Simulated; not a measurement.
**Debugging a many-body input for NaTaO3 (Pnma)**

A first try at the G0W0 gap of NaTaO3 (Pnma), what the program said, and an input that works.

Method: G0W0 on LDA, plane waves, PAW.

## Step 1: The structure

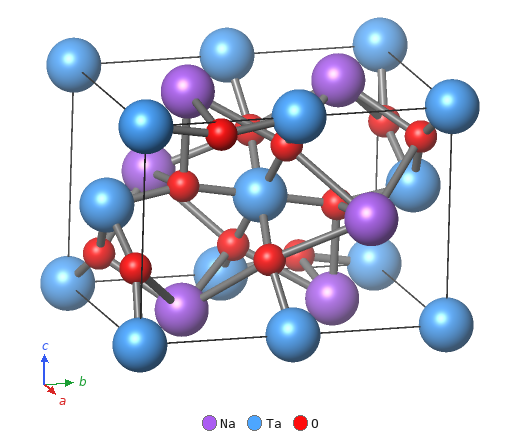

The cell as given, slightly off an axis (sodium purple, tantalum blue, oxygen red). Bonds to atoms that aren't drawn are left out. Some periodic images of atoms are drawn too.

The cell and positions come from the Crystallography Open Database and are kept as given unless a step says otherwise. Spin-orbit coupling is left out unless a step names it. The default PAW set here is soft_2. Its files were made with PBE.

## Step 2: First try

The input, input.yaml:

```yaml
crystal:
  lattice:
    - [5.5212, 0.0, 0.0]
    - [0.0, 7.789, 0.0]
    - [0.0, 0.0, 5.4768]
  atoms:
    - { symbol: Na, position: [0.518, 0.25, 0.0023] }
    - { symbol: Na, position: [0.482, 0.75, 0.9977] }
    - { symbol: Na, position: [0.982, 0.75, 0.5023] }
    - { symbol: Na, position: [0.018, 0.25, 0.4977] }
    - { symbol: Ta, position: [0.0, 0.0, 0.0] }
    - { symbol: Ta, position: [0.0, 0.5, 0.0] }
    - { symbol: Ta, position: [0.5, 0.0, 0.5] }
    - { symbol: Ta, position: [0.5, 0.5, 0.5] }
    - { symbol: O, position: [0.9899, 0.25, 0.9384] }
    - { symbol: O, position: [0.0101, 0.75, 0.0616] }
    - { symbol: O, position: [0.5101, 0.75, 0.4384] }
    - { symbol: O, position: [0.4899, 0.25, 0.5616] }
    - { symbol: O, position: [0.2845, 0.031, 0.2143] }
    - { symbol: O, position: [0.7155, 0.531, 0.7857] }
    - { symbol: O, position: [0.2155, 0.969, 0.7143] }
    - { symbol: O, position: [0.7845, 0.469, 0.2857] }
    - { symbol: O, position: [0.7155, 0.969, 0.7857] }
    - { symbol: O, position: [0.2845, 0.469, 0.2143] }
    - { symbol: O, position: [0.7845, 0.031, 0.2857] }
    - { symbol: O, position: [0.2155, 0.531, 0.7143] }
kpoints:
  mp_grid: { grid: [2, 2, 2] }
hamiltonian:
  xc: lda
scf:
  occupations: { method: fixed }
gw:
  n_empty_bands: 248
  ecut_chi: 60
  qp_bands: [v4, c4]
  qp_kpoints: band_edges
  screening: { model: ppm }
```

Launch:

```console
> dft run input.yaml --threads 24 --pin off --max-ram 82944MiB --backend cuda --events-out ev --progress --plain --runs-dir out --devices 1 --max-vram 78GiB
```

Numbers of over 12 decimals in the logs are rounded to 6 here.

Output:

```text
Error: YAML parse error: error: line 38 column 23: unknown variant `ppm`, expected one of godby_needs, contour_deformation
  --> <input>:38:23
   |
36 |   qp_bands: [v4, c4]
37 |   qp_kpoints: band_edges
38 |   screening: { model: ppm }
   |                       ^ unknown variant `ppm`, expected one of godby_needs, contour_deformation
```

The job ended after 0.02 s (24 threads of Arm Neoverse V2, shared host; peak memory 0.018 GiB).

**Diagnosis.**

The program refused the input before any cycle.

The program's message: “Error: YAML parse error: error: line 38 column 23: unknown variant `ppm`, expected one of godby_needs, contour_deformation”

The fault: unknown screening model. The program knows two models, a plasmon pole and contour deformation.

## Step 3: A better input

G0W0 replaces the xc potential by the self-energy, built once from these orbitals. Only a window of levels is corrected, while the sums run over the empty bands that the input names.

Edit input.yaml of step 2 so:

```diff
@@ -33,6 +33,6 @@
 gw:
-  n_empty_bands: 248
-  ecut_chi: 60
+  n_empty_bands: 161
+  ecut_chi: 45
   qp_bands: [v4, c4]
   qp_kpoints: band_edges
-  screening: { model: ppm }
+  screening: { model: contour_deformation }
```

Output:

```text
GPUs: using 1 of 1 available (devices: 1).
[...]
Crystal: 20 atoms, lattice volume = 235.528 Å³
Basis set: ecut = 420 eV, 4555 PW (Γ)
Bands: 100, of which v1, the nominal top of the filled ones, is band 80 counted from 1 (79 counted from 0)
Symmetry: 8 space group operations
[...]
k-points: 8
[...]
SCF iter   1: F=—  HF=-51284.005589 eV  |F-HF|=—  |Δ(HF+E_count)|=         —  Δρ=1.86e-2  dr2=7.44e-1  ethr=1.77e-3  ⟨swp⟩=4.6  Hψ=2744  notcnv=0  defer=134
[...]
SCF iter   8: F=-51283.810646 eV  HF=-51283.810646 eV  |F-HF|=6.48e-9  |Δ(HF+E_count)|=   2.28e-7  Δρ=2.21e-6  dr2=1.58e-8  ethr=6.25e-11  ⟨swp⟩=10.9  Hψ=3271  notcnv=0
SCF 1 converged in 8 iterations: F = -51283.810646 eV  dr2 = 1.58e-8
[...]
NSCF: frozen V_eff on 8 k-points
[...]
SCF converged after 8 iterations
[...]
0    84     10.2408   -12.9687    -4.4067   -19.0141  0.7929    11.9321    11.8796  root
     1    77      7.0684   -25.6056     5.0544   -20.4601  0.7355     6.9771     6.9773  root
     1    78      7.0684   -25.6056     5.0544   -20.4601  0.7355     6.9771     6.9773  root
     1    79      7.2104   -25.5550     4.9759   -20.5261  0.7375     7.1574     7.1575  root
     1    80      7.2104   -25.5550     4.9759   -20.5261  0.7375     7.1574     7.1575  root
     1    81     11.5365   -14.5195    -4.1587   -20.3236  0.7778    13.2384    13.1819  root
     1    82     11.5365   -14.5195    -4.1587   -20.3236  0.7778    13.2384    13.1819  root
     1    83     11.5655   -14.6885    -4.0971   -20.4261  0.7766    13.2620    13.2060  root
[...]
7    81     11.5375   -14.6029    -4.1507   -20.3941  0.7762    13.2347    13.1779  root
     7    82     11.5375   -14.6029    -4.1507   -20.3941  0.7762    13.2347    13.1779  root
     7    83     11.5375   -14.6029    -4.1507   -20.3941  0.7762    13.2347    13.1779  root
     7    84     11.5375   -14.6029    -4.1507   -20.3941  0.7762    13.2347    13.1779  root
```

It took 3 s on 1 × NVIDIA GB200 (shared by 2 runs) with 24 threads; peak memory 1.3 GiB; 8.4 s of CPU time.

The column dr2 measures how far the density is from self-consistency, as an energy; F and HF (Harris–Foulkes) agree once it is small.

Numbers from this step:

- bands summed: 241
- RPA ε∞ on this mesh (eigenvalues): 5.702, 6.227, 6.516
- plane waves in the screening matrix: 155
- q-points in the mesh: 8
- G0W0 gap on the mesh: 4.147 eV
- k of the valence top: 0, 0, 0
- k of the conduction bottom: 0, 0, 0
- starting gap on the mesh: 2.554 eV
- Z at the valence top: 0.7403
- Z at the conduction bottom: 0.7955
- least direct G0W0 gap on the computed points: 4.147 eV

The gap on the mesh goes from 2.55 eV to 4.15 eV, a correction of +1.59 eV. Between the two edge states, bare exchange in place of the xc potential would open the gap by 10.74 eV, and correlation takes back 9.15 eV.

## Step 4: Summary of results

| Item | Value |
| --- | --- |
| first try | refused after 0.02 s |
| better run | G0W0 gap on the mesh 4.15 eV (2×2×2 mesh, 161 empty bands, screening to 45 eV) |

The second run differs in: empty bands, screening cutoff (eV) and frequency model. Bands and cutoff are finite, so the gap is not at the basis limit. The miss can reach some tenths of an eV and take either sign; the mesh is an error of its own. The 2×2×2 mesh is coarse for this cell (its supercell is 11 Å along the shortest edge). The RPA ε∞ on it, from the LDA start, is 5.70, 6.23 and 6.52; such meshes misread the long-range screening, most where the gap is narrow. The many-body steps are scalar-relativistic: spin-orbit coupling is not in them.

[Paths, hosts, dates, memory and timing lines, banners, echoed tables and standing remarks are left out of the program output.]

[Logs are printed without paths, hosts, clocks, repeated set-up lines and the standing remarks that a program may print on its own settings, such as how far it seeks lower states.]

[Runs of the session that timed out or met a known fault of the program may be left out.]

[Cells called generated may have been cut or substituted from an entry of the Crystallography Open Database or the Materials Project.]

[Hosts, paths, dates, database ids (printed as entryN), source tags and the programs' standing remarks are cut or masked in the printed files.]
